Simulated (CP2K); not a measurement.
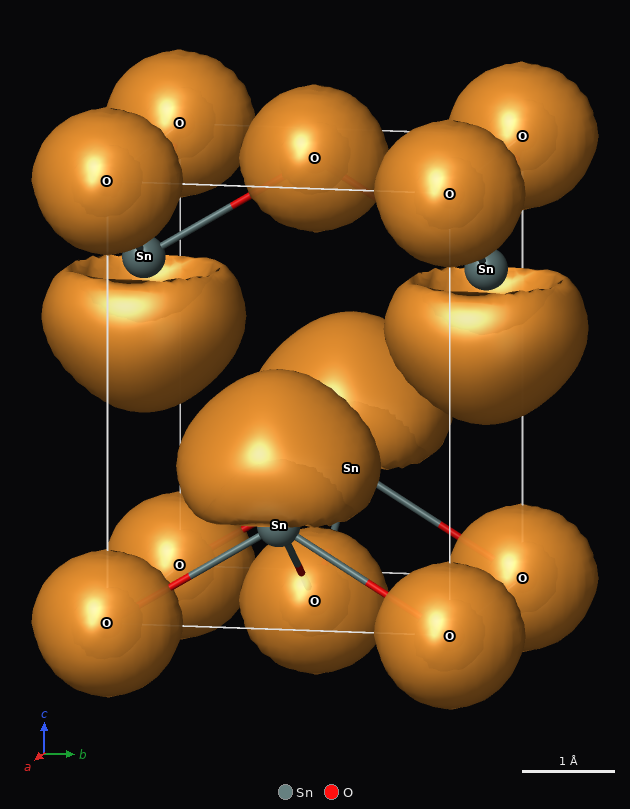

SnO. Isosurface of the ELF at 0.75 (orange), seen slightly off an axis. Only the valence region is drawn (cores and ρ < 0.01 e/Å³ removed). Sticks mark near contacts.

Space group P4/nmm; a structure from a database of computed crystals, not necessarily the ambient phase; not relaxed (largest force 1.2 eV/Å); computed pressure about 8 GPa in this cell.

Theory: Kohn-Sham DFT of a periodic cell, PBE, GTH-PBE with ccGRB-D basis in CP2K 2026.2.

```yaml
crystal:
  lattice:
    - [3.81370, 0.00000, 0.00000]
    - [0.00000, 3.81370, 0.00000]
    - [0.00000, 0.00000, 4.88691]
  atoms:
    - { symbol: Sn, position: [0.50000, 0.00000, 0.76463] }
    - { symbol: Sn, position: [0.00000, 0.50000, 0.23537] }
    - { symbol: O, position: [0.00000, 0.00000, 0.00000] }
    - { symbol: O, position: [0.50000, 0.50000, 0.00000] }
```

> What do the ELF domains correspond to?

The surface consists of two lobes on Sn, pointing away from the bonds (lone pairs) and two regions wrapped around O (the valence shell of each), counted in one cell of 4 atoms. Any copies at cell faces, edges or corners count once.

Values along the shortest contacts:
Sn–O (2.23 Å): the ELF peaks at about 0.85 in the valence shell of O, 0.6 Å from its nucleus, and is about 0.45 at the midpoint.

Timing: the PBE single point behind this (4 atoms in its input) took 7.2 s (wall time) on 4 MPI ranks of Arm Neoverse V1. Command: `OMP_NUM_THREADS=1 mpirun -n 4 cp2k.psmp -i sno_scf.inp -o sno_scf.out`. The host was shared with other jobs.
